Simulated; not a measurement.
# How electrons decay in Cu₂S

Cu₂S (space group C2/m, No. 12), with a = 9.106 Å, b = 5.930 Å, c = 5.628 Å and β = 90.6°. The states were computed for this cell by PBE. Shown are waves along the normal of the (001) plane, without any component across it: on the right those that travel, on the left how fast the others decay. Energies count from the highest filled level.

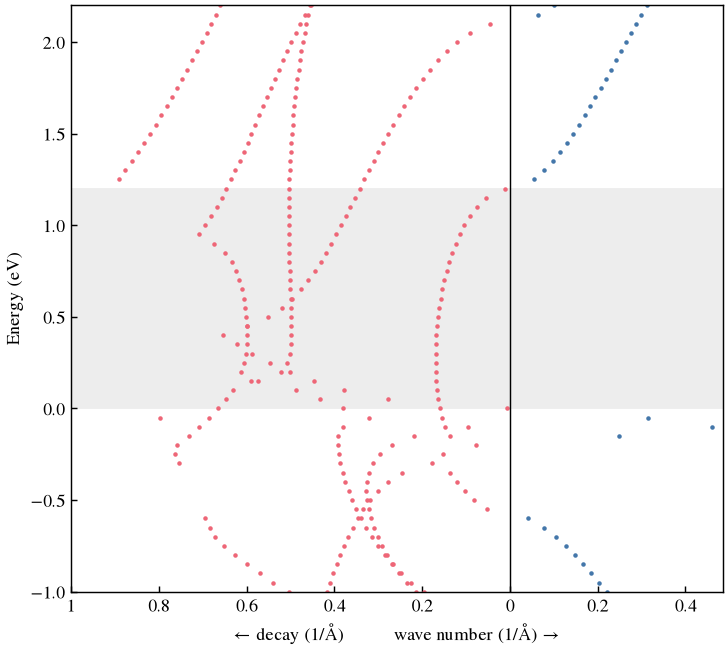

In the shaded range no wave travels along this direction; there every state dies off. The slowest one falls off by a factor e over 5.9 Å where it decays the fastest, 0.3 eV above the lower edge of that range. The chance to tunnel goes with the square of the amplitude: a layer 1.0 nm thick passes of the order of exp(−2 × 0.17 × 10) = 0.03 of the waves at that energy. PBE makes the gap too small as a rule, and with it the decay. The structure is taken as given: this run doesn't tell whether it is the form that the compound takes at room conditions.

The run (SCF and transmission, PBE, Cu2S, 6 atoms, k-mesh 5×5×4, cutoff 420 eV) took 2.9 min on 2 threads of Arm Neoverse N1, shared host.
